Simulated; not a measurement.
## PbSe: 5 runs along one coordinate

System: PbSe (I4/mmm, 2 atoms in the cell).
Method: DFT, r2SCAN, PAW with the program's default frozen-core files, scalar-relativistic; levels at fixed fractional wave vectors of a strained or displaced cell, no spin polarisation.

The 5 runs differ only in the geometry, by a strain of the cell at fixed fractional positions. Against run 3, the strain is εxx = η, εyy = η and εzz = −0.2 η. The structure derives from an entry of the Crystallography Open Database.

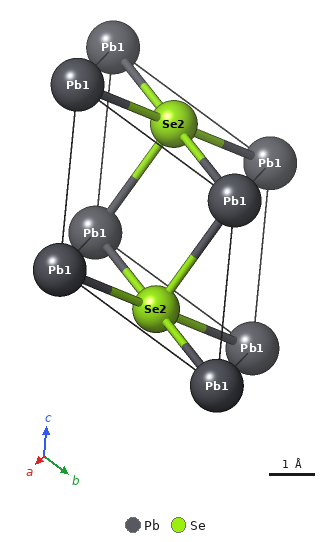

Figure 1. The structure of run 3 (ball-and-stick view of the reduced cell, seen slightly off an axis; atoms are numbered from 1 in the order of the input).

**Input of run 3**
```yaml
crystal:
  lattice:
    - [3.07415908728, 3.07415908728, 0.0]
    - [-3.07415908728, 3.07415908728, 0.0]
    - [0.0, 3.07415908728, 3.09129710834]
  atoms:
    - { symbol: Pb, position: [0.0, 0.0, 0.0] }
    - { symbol: Se, position: [0.5, 0.5, 0.0] }
kpoints:
  mp_grid: { grid: [6, 6, 6] }
scf:
  occupations: { method: fixed }
  convergence: { dr2_threshold: 1.0e-10 }
hamiltonian:
  xc: r2scan
  pseudopotentials: { kind: paw }
output:
  forces: true
  stress: true
  eigenstates:
    kpoints:
      - [0.0, 0.0, 0.0]
      - [0.5, 0.0, 0.0]
      - [0.0, 0.5, 0.5]
      - [0.0, -0.5, 0.0]
      - [0.5, 0.0, 0.5]
      - [-0.5, -0.5, -0.5]
      - [-0.5, 0.5, 0.0]
      - [0.0, 0.0, -0.5]
  eigenvalues: true
```

Command:
```bash
dft run input.yaml --threads 1 --pin off --max-ram 3072MiB --backend cpu --events-out ev --progress --plain --runs-dir out
```

Run 4 differs from it as follows:
```diff
-    - [3.07415908728, 3.07415908728, 0.0]
-    - [-3.07415908728, 3.07415908728, 0.0]
-    - [0.0, 3.07415908728, 3.09129710834]
+    - [3.12050319413, 3.12050319413, 0.0]
+    - [-3.12050319413, 3.12050319413, 0.0]
+    - [0.0, 3.12050319413, 3.08205852772]
```

**Results, with one run withheld**

```csv
run,strain parameter η (%),"free energy per atom, from the lowest run given (meV)",pressure (GPa),gap on the mesh (eV)
1,−1.5087,10.08,2.07,0.53
2,−0.5027,1.90,0.95,0.60
3,0.0000,0.00,0.44,0.64
4,1.5072,?,?,?
5,2.5114,9.25,−1.65,0.76
```

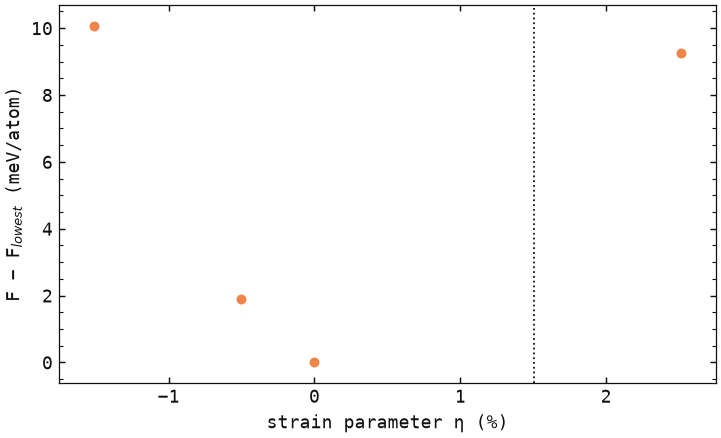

Figure 2. Free energy per atom of the runs given; the dotted line marks run 4.

Estimate the energy of run 4 from the others.

A quadratic polynomial in the coordinate, fitted to the 4 runs given, misses them by at most 0.09 meV per atom. With x = η − 0.1250, it reads F = −0.38223 − 2.1522 x + 2.594 x² (meV per atom). At run 4 it gives 1.60 meV per atom, and the run itself gives 2.10. The fit has its minimum at η = 0.5398 %. So low a polynomial doesn't follow these energies more closely. The gap on the mesh goes, without turning, from 0.53 eV in run 1 to 0.76 eV in run 5; run 4 has 0.72 eV. These are gaps of this functional on this mesh, which can miss the band edges; they aren't the measured gap.

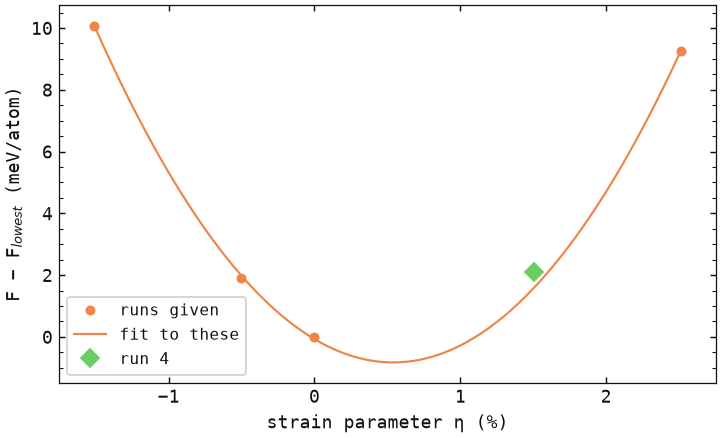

Figure 3. The fit and the withheld run.

**Output, shortened to warnings, some set-up lines, iterations and results (run 4)**
```
Basis set: ecut = 500 eV, 1463 PW (Γ), exchange–correlation on 144×144×128 points (64 copies of the dense FFT grid, shifted against one another)
Symmetry: 16 space group operations
k-points: 30 of 216
Initial density: superposition of atomic densities (neutral atoms: chi_scale 0, normalization atom), corrected by the library's trained network
[...]
SCF iter   1: F=—  HF=-17400.333126 eV  |F-HF|=—  |Δ(HF+E_count)|=         —  Δρ=6.13e-3  dr2=2.69e-2  dr2_τ=3.69e-3  ethr=1.77e-3  ⟨swp⟩=4.9  Hψ=2344  notcnv=0  defer=55
SCF iter   2: F=—  HF=-17400.329591 eV  |F-HF|=—  |Δ(HF+E_count)|=   3.53e-3  Δρ=1.77e-3  dr2=1.36e-3  dr2_τ=3.40e-4  ethr=8.96e-5  ⟨swp⟩=2.0  Hψ=1174  notcnv=0  defer=58
SCF iter   3: F=—  HF=-17400.329640 eV  |F-HF|=—  |Δ(HF+E_count)|=   4.86e-5  Δρ=7.05e-4  dr2=3.49e-4  dr2_τ=1.30e-5  ethr=4.52e-6  ⟨swp⟩=2.5  Hψ=1100  notcnv=0  defer=59
SCF iter   4: F=—  HF=-17400.329650 eV  |F-HF|=—  |Δ(HF+E_count)|=   9.88e-6  Δρ=2.80e-4  dr2=2.78e-5  dr2_τ=1.73e-6  ethr=1.16e-6  ⟨swp⟩=2.0  Hψ=767  notcnv=0  defer=58
SCF iter   5: F=—  HF=-17400.329660 eV  |F-HF|=—  |Δ(HF+E_count)|=   1.01e-5  Δρ=4.64e-5  dr2=5.77e-7  dr2_τ=1.63e-8  ethr=9.27e-8  ⟨swp⟩=2.8  Hψ=866  notcnv=0  defer=5
SCF iter   6: F=—  HF=-17400.329664 eV  |F-HF|=—  |Δ(HF+E_count)|=   3.86e-6  Δρ=1.47e-5  dr2=6.28e-8  dr2_τ=2.23e-9  ethr=1.92e-9  ⟨swp⟩=3.0  Hψ=1029  notcnv=0  defer=1
SCF iter   7: F=—  HF=-17400.329664 eV  |F-HF|=—  |Δ(HF+E_count)|=   4.68e-8  Δρ=5.99e-7  dr2=1.75e-10  dr2_τ=6.47e-12  ethr=2.09e-10  ⟨swp⟩=2.0  Hψ=723  notcnv=0  defer=1
SCF iter   8: F=-17400.329664 eV  HF=-17400.329664 eV  |F-HF|=0.00e0  |Δ(HF+E_count)|=  1.24e-10  Δρ=1.35e-7  dr2=4.98e-12  dr2_τ=2.92e-13  ethr=1.00e-12  ⟨swp⟩=7.0  Hψ=2845  …
SCF 1 converged in 8 iterations: F = -17400.329664 eV  dr2 = 4.98e-12
NSCF: frozen V_eff on 8 k-points
SCF converged after 8 iterations
Free energy (F): -17400.329664 eV
Harris-Foulkes:  -17400.329664 eV  (|F-HF|=0.00e0)
Internal energy: -17400.329664 eV  (E = F + TS)
E sigma→0 (E₀):  -17400.329664 eV
Fermi energy:    8.114766 eV
--- Per-component energies (eV) ---
  E_band       = -463.809146
  E_kinetic    = 404.617613
  E_local      = -3604.275782  (includes V_loc(G=0)·N_el)
  E_nonlocal   = -244.718940
  E_hartree    = 1673.995199
  E_xc         = -307.000548
  E_vxc        = -251.045569  (∫ρ·V_xc dr)
  E_paw        = -12356.128525  (= ΣΔE_a)
  E_vpaw       = -132.046009  (= ΣTr[D̂ρ^β])
  E_aug_tail   = -0.000187  (compensation charges beyond the density's cutoff)
  E_vtau       = 15.669210  (kinetic-family band-sum trace: ∫τ·v_τ [+ j·A + Jᵃ·Aᵃ] dr)
  E_ewald      = -2966.019225
  E_core_change = -0.799268  (= ΣΔE_core)
  E_smearing   = -0.000000  (= −TS)
  E_closure    = -0.000000  (closes the sum)
  Σ components = -17400.329664   (vs F -17400.329664, Δ=0.00e0)
--- Forces (eV/Å), atoms counted from 1 ---
  atom   1  Pb     0.00000000     0.00000000     0.00000000
  atom   2  Se     0.00000000    -0.00000000     0.00000000
  max |Σ_I F_I| component: 1.97e-31 eV/Å
--- Stress (GPa, compression-positive) ---
       -1.346337       0.000000       0.000000
       -0.000000      -1.346337       0.000000
        0.000000       0.000000      -0.002500
  P = ⅓ Tr σ = -0.8984 GPa (-8.984 kbar)
```

Notes: Spin–orbit coupling is left out, which matters for Pb.

Run times: 5 timed runs behind this (inputs of 2 atoms) needed 3.8 to 4.3 s of wall time each (median 4.3 s), on one thread of Intel Xeon 6975P-C (Granite Rapids). The hosts were shared, and the program was a development build.
